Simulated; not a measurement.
# C2H7CdNO: Born-Oppenheimer dynamics

Aim: follow C2H7CdNO for 30 steps with a Langevin thermostat (1500 K) and see how far bonds stretch and how energy moves between motion and potential.

Method: r2SCAN/def2-SVP; program: unnamed code, Gaussian basis.

### 1 The geometry

The geometry comes from an earlier relaxation with PBE0-D4 in a triple-zeta def2 set; it is a stationary point, not always the lowest conformer. Cd takes the def2 core potential; no spin-orbit term is included.

SMILES `C[N](C)[Cd][OH]`, 12 atoms, charge 0, spin multiplicity 1.

Atoms are counted from 1 here; the program's logs count them from 0.

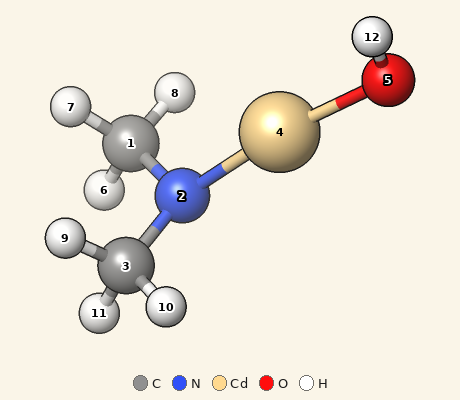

The geometry (carbon grey, nitrogen blue, cadmium orange, oxygen red, hydrogen white); atoms are numbered from 1 in the order of the file.

### 2 The run

Contents of in.yaml:

```yaml
crystal:
  periodic: [false, false, false]
  atoms:
    - {symbol: C, position_ang: [0.389802, 1.196289, 0.909365]}
    - {symbol: N, position_ang: [-0.326307, 0.125780, 0.263611]}
    - {symbol: C, position_ang: [-0.358169, -1.058725, 1.083211]}
    - {symbol: Cd, position_ang: [-0.223816, -0.061120, -1.723262]}
    - {symbol: O, position_ang: [-0.398817, -0.153180, -3.676722]}
    - {symbol: H, position_ang: [-0.087021, 1.440396, 1.871453]}
    - {symbol: H, position_ang: [1.445137, 0.960226, 1.132133]}
    - {symbol: H, position_ang: [0.373530, 2.106544, 0.304133]}
    - {symbol: H, position_ang: [0.639624, -1.468287, 1.319325]}
    - {symbol: H, position_ang: [-0.940086, -1.853739, 0.609441]}
    - {symbol: H, position_ang: [-0.841963, -0.835724, 2.046938]}
    - {symbol: H, position_ang: [0.405086, -0.453561, -4.105826]}
basis:
  gaussian: {orbitals: def2-SVP}
hamiltonian: {xc: {name: r2SCAN}}
md: {timestep: 0.5 fs, n_steps: 30, ensemble: nvt_langevin, temperature: 1500, initial_velocities: maxwell_boltzmann, friction: 0.01, seed: 759}
```

Started as:

```sh
> dft run in.yaml --threads 4 --pin off --events-out ev --progress --plain --max-ram 11315MiB
```

The program printed:

```text
Functional definition: r2SCAN
  name "r2SCAN"
  cite "Furness, Kaplan, Ning, Perdew & Sun, J. Phys. Chem. Lett. 11, 8208 (2020) doi:10.1021/acs.jpclett.0c02405"
  cite "Furness, Kaplan, Ning, Perdew & Sun, J. Phys. Chem. Lett. 11, 9248 (2020) doi:10.1021/acs.jpclett.0c03077"
  parent r2scan
  parameter k0 = 0.174
  parameter k1 = 0.065
  parameter a1 = 4.9479
  exchange = r2scan_x(k0 = k0, k1 = k1, a1 = a1)
  correlation = r2scan_c
1345 factors; their error is unknown
mean field evaluation 1: about -10266.0424 eV, gradient 8.6e1 eV
mean field evaluation 2: about -10167.5293 eV, gradient 2.0e2 eV
mean field evaluation 4: about -10281.8400 eV, gradient 1.8e1 eV
mean field evaluation 8: about -10282.6418 eV, gradient 1.1e-1 eV
mean field evaluation 16: about -10282.5961 eV, gradient 2.3e-3 eV
mean field -10282.59612874 eV, -377.8784379374 hartree, gradient 1.6e-5 eV, S^2 0.000000; 0 other end points of the search recorded, 0 dependent functions left out
the calculation of the forces begins
reference -10282.59614348 eV, -377.8784384790 hartree; 27, 27 occupied and 95, 95 virtual orbitals, 1345 factors
md step     0: t =     0.00 fs  T =  1375.0 K  F+E_penalty+E_count = -10282.59612874 eV  E_kin = 2.132790 eV  (30 SCF iters)
these checks for a lower state are left out or cut short: starts, cluster_reference, orbital_swaps, neighbouring_geometries, increment
1345 factors; their error is unknown
mean field -10282.56112255 eV, -377.8771514834 hartree, gradient 1.1e-5 eV, S^2 0.000000; 0 other end points of the search recorded, 0 dependent functions left out
the calculation of the forces begins
reference -10282.56113729 eV, -377.8771520250 hartree; 27, 27 occupied and 95, 95 virtual orbitals, 1345 factors
md step     1: t =     0.50 fs  T =  1280.5 K  F+E_penalty+E_count = -10282.56112255 eV  E_kin = 1.986147 eV  (33 SCF iters)
these checks for a lower state are left out or cut short: starts, cluster_reference, orbital_swaps, neighbouring_geometries, increment
1345 factors; their error is unknown
mean field evaluation 32: about -10282.4790 eV, gradient 2.2e-3 eV
mean field -10282.47903207 eV, -377.8741347138 hartree, gradient 1.2e-5 eV, S^2 0.000000; 0 other end points of the search recorded, 0 dependent functions left out
the calculation of the forces begins
reference -10282.47904680 eV, -377.8741352553 hartree; 27, 27 occupied and 95, 95 virtual orbitals, 1345 factors
md step     2: t =     1.00 fs  T =  1253.5 K  F+E_penalty+E_count = -10282.47903207 eV  E_kin = 1.944398 eV  (33 SCF iters)
[... from here on, the SCF cycles and remarks between the steps are left out ...]
md step     3: t =     1.50 fs  T =  1176.1 K  F+E_penalty+E_count = -10282.36625952 eV  E_kin = 1.824310 eV  (33 SCF iters)
md step     4: t =     2.00 fs  T =  1139.2 K  F+E_penalty+E_count = -10282.24382434 eV  E_kin = 1.767019 eV  (33 SCF iters)
md step     5: t =     2.50 fs  T =  1087.3 K  F+E_penalty+E_count = -10282.12915921 eV  E_kin = 1.686526 eV  (33 SCF iters)
md step     6: t =     3.00 fs  T =  1057.9 K  F+E_penalty+E_count = -10282.03094535 eV  E_kin = 1.640891 eV  (33 SCF iters)
md step     7: t =     3.50 fs  T =  1012.4 K  F+E_penalty+E_count = -10281.95677769 eV  E_kin = 1.570294 eV  (33 SCF iters)
md step     8: t =     4.00 fs  T =   997.3 K  F+E_penalty+E_count = -10281.89962933 eV  E_kin = 1.546886 eV  (33 SCF iters)
md step     9: t =     4.50 fs  T =   949.6 K  F+E_penalty+E_count = -10281.84693258 eV  E_kin = 1.472883 eV  (33 SCF iters)
md step    10: t =     5.00 fs  T =   903.4 K  F+E_penalty+E_count = -10281.79910788 eV  E_kin = 1.401344 eV  (33 SCF iters)
md step    11: t =     5.50 fs  T =   867.8 K  F+E_penalty+E_count = -10281.76499668 eV  E_kin = 1.346054 eV  (33 SCF iters)
md step    12: t =     6.00 fs  T =   826.9 K  F+E_penalty+E_count = -10281.74531130 eV  E_kin = 1.282667 eV  (33 SCF iters)
md step    13: t =     6.50 fs  T =   828.6 K  F+E_penalty+E_count = -10281.73929899 eV  E_kin = 1.285208 eV  (33 SCF iters)
md step    14: t =     7.00 fs  T =   769.5 K  F+E_penalty+E_count = -10281.75020574 eV  E_kin = 1.193648 eV  (34 SCF iters)
md step    15: t =     7.50 fs  T =   768.3 K  F+E_penalty+E_count = -10281.77538768 eV  E_kin = 1.191752 eV  (33 SCF iters)
md step    16: t =     8.00 fs  T =   835.1 K  F+E_penalty+E_count = -10281.82699223 eV  E_kin = 1.295341 eV  (34 SCF iters)
md step    17: t =     8.50 fs  T =   894.6 K  F+E_penalty+E_count = -10281.91000252 eV  E_kin = 1.387653 eV  (34 SCF iters)
md step    18: t =     9.00 fs  T =  1007.6 K  F+E_penalty+E_count = -10282.01246985 eV  E_kin = 1.562947 eV  (33 SCF iters)
md step    19: t =     9.50 fs  T =  1020.9 K  F+E_penalty+E_count = -10282.11858303 eV  E_kin = 1.583547 eV  (33 SCF iters)
md step    20: t =    10.00 fs  T =  1196.2 K  F+E_penalty+E_count = -10282.21429702 eV  E_kin = 1.855434 eV  (34 SCF iters)
md step    21: t =    10.50 fs  T =  1133.1 K  F+E_penalty+E_count = -10282.28612969 eV  E_kin = 1.757526 eV  (33 SCF iters)
md step    22: t =    11.00 fs  T =  1212.8 K  F+E_penalty+E_count = -10282.31993433 eV  E_kin = 1.881250 eV  (33 SCF iters)
md step    23: t =    11.50 fs  T =  1260.8 K  F+E_penalty+E_count = -10282.31372103 eV  E_kin = 1.955691 eV  (33 SCF iters)
md step    24: t =    12.00 fs  T =  1258.8 K  F+E_penalty+E_count = -10282.26713505 eV  E_kin = 1.952486 eV  (33 SCF iters)
md step    25: t =    12.50 fs  T =  1190.1 K  F+E_penalty+E_count = -10282.18102793 eV  E_kin = 1.845936 eV  (33 SCF iters)
md step    26: t =    13.00 fs  T =  1106.7 K  F+E_penalty+E_count = -10282.06263702 eV  E_kin = 1.716632 eV  (33 SCF iters)
md step    27: t =    13.50 fs  T =  1004.5 K  F+E_penalty+E_count = -10281.92857852 eV  E_kin = 1.558039 eV  (33 SCF iters)
md step    28: t =    14.00 fs  T =   927.8 K  F+E_penalty+E_count = -10281.79178470 eV  E_kin = 1.439148 eV  (33 SCF iters)
md step    29: t =    14.50 fs  T =   857.6 K  F+E_penalty+E_count = -10281.65345592 eV  E_kin = 1.330180 eV  (33 SCF iters)
these checks for a lower state are left out or cut short: starts, cluster_reference, orbital_swaps, neighbouring_geometries, increment
1345 factors; their error is unknown
mean field -10281.51323915 eV, -377.8386424788 hartree, gradient 1.6e-5 eV, S^2 0.000000; 0 other end points of the search recorded, 0 dependent functions left out
the calculation of the forces begins
reference -10281.51325420 eV, -377.8386430319 hartree; 27, 27 occupied and 95, 95 virtual orbitals, 1345 factors
1345 factors; their error is unknown
mean field evaluation 256: about -10264.4939 eV, gradient 8.6e1 eV
mean field -10281.51323915 eV, -377.8386424788 hartree, gradient 2.8e-5 eV, S^2 0.000000; 1 other end points of the search recorded, 0 dependent functions left out
the calculation of the forces begins
reference -10281.51325420 eV, -377.8386430319 hartree; 27, 27 occupied and 95, 95 virtual orbitals, 1345 factors
md step    30: t =    15.00 fs  T =   801.6 K  F+E_penalty+E_count = -10281.51323915 eV  E_kin = 1.243450 eV  (31 SCF iters)
Total energy: -10281.51325420 eV, -377.8386430319 hartree
Atom 0 at     0.125503     1.380361     1.010203 Å, force     0.110028    -0.313617    -1.263782 eV/Å
Atom 1 at    -0.319433     0.126251     0.346673 Å, force    -0.132772     1.252613    -1.812020 eV/Å
Atom 2 at    -0.295468    -1.014196     1.258000 Å, force    -0.023573     0.547977    -2.079385 eV/Å
Atom 3 at    -0.216413    -0.119272    -1.773106 Å, force    -0.094338     0.546845     1.481016 eV/Å
Atom 4 at    -0.376371     0.001179    -3.761292 Å, force    -0.709167    -0.071106     0.794980 eV/Å
Atom 5 at    -0.570934     1.375590     1.885403 Å, force     0.860128     1.170989    -0.027132 eV/Å
Atom 6 at     1.202123     1.508822     1.206931 Å, force     0.611819    -1.321863     1.449830 eV/Å
Atom 7 at     0.254532     2.343344     0.409360 Å, force    -2.091157    -0.806350    -0.146525 eV/Å
Atom 8 at     0.674967    -1.480333     1.124392 Å, force     0.668476    -0.689754     0.978726 eV/Å
Atom 9 at    -1.053162    -1.763108     0.939173 Å, force     0.005057     0.196265     0.411048 eV/Å
Atom 10 at    -0.477265    -0.601702     2.247398 Å, force    -0.026102    -0.425193     0.733403 eV/Å
Atom 11 at     0.525719    -0.077232    -4.055179 Å, force     0.821601    -0.086806    -0.520159 eV/Å
Dipole moment:     0.360155    -0.101062     0.226298 e Å
```

Run time: 72 s. Hardware: 4 threads of Arm Neoverse V2, shared host.

### 3 The trajectory

One row in 2; energies are counted from the first frame:

```csv
time (fs),T (K),potential (meV),N2–Cd4 (Å)
0.0,1375,0.0,1.998
1.0,1254,117.1,2.004
2.0,1139,352.3,2.010
3.0,1058,565.2,2.017
4.0,997,696.5,2.022
5.0,903,797.0,2.028
6.0,827,850.8,2.035
7.0,770,845.9,2.042
8.0,835,769.1,2.052
9.0,1008,583.7,2.062
10.0,1196,381.8,2.075
11.0,1213,276.2,2.090
12.0,1259,329.0,2.104
13.0,1107,533.5,2.116
14.0,928,804.3,2.126
15.0,802,1082.9,2.136
```

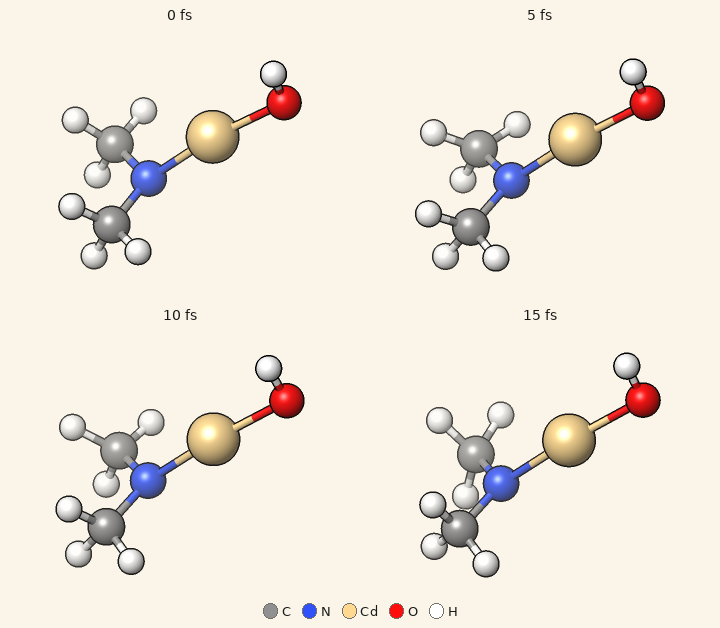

Four frames; sticks are those of the first frame.

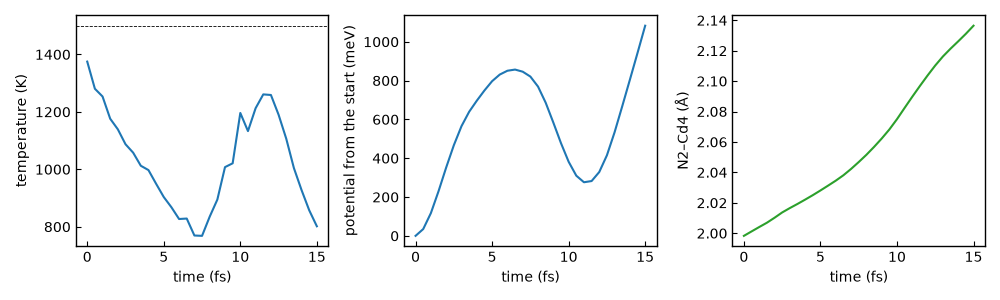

Temperature (the set value dashed), potential energy and the bond that swings most.

Positions (Å) and forces (eV/Å) at 15.0 fs:

```xyz
12

C     0.126    1.380    1.010    0.110   -0.314   -1.264
N    -0.319    0.126    0.347   -0.133    1.253   -1.812
C    -0.295   -1.014    1.258   -0.024    0.548   -2.079
Cd   -0.216   -0.119   -1.773   -0.094    0.547    1.481
O    -0.376    0.001   -3.761   -0.709   -0.071    0.795
H    -0.571    1.376    1.885    0.860    1.171   -0.027
H     1.202    1.509    1.207    0.612   -1.322    1.450
H     0.255    2.343    0.409   -2.091   -0.806   -0.147
H     0.675   -1.480    1.124    0.668   -0.690    0.979
H    -1.053   -1.763    0.939    0.005    0.196    0.411
H    -0.477   -0.602    2.247   -0.026   -0.425    0.733
H     0.526   -0.077   -4.055    0.822   -0.087   -0.520
```

### 4 Summary of results

| quantity | value |
| --- | --- |
| length | 30 steps of 0.5 fs |
| temperature, first and last frame | 1375, 802 K |
| temperature, second half | mean 1030 K, from 768 to 1261 K |
| swing of the potential | 1083 meV |
| range of N2–Cd4 | 1.998 to 2.136 Å |

What this shows: From 1375 K at the start the temperature swings between 768 and 1375 K: with 12 atoms it has no steady value yet; energy flows between kinetic and potential parts, and any thermostat adds or takes heat. N2–Cd4 swings most, by 0.14 Å; no bond breaks. A run of 15 fs gives no averages.
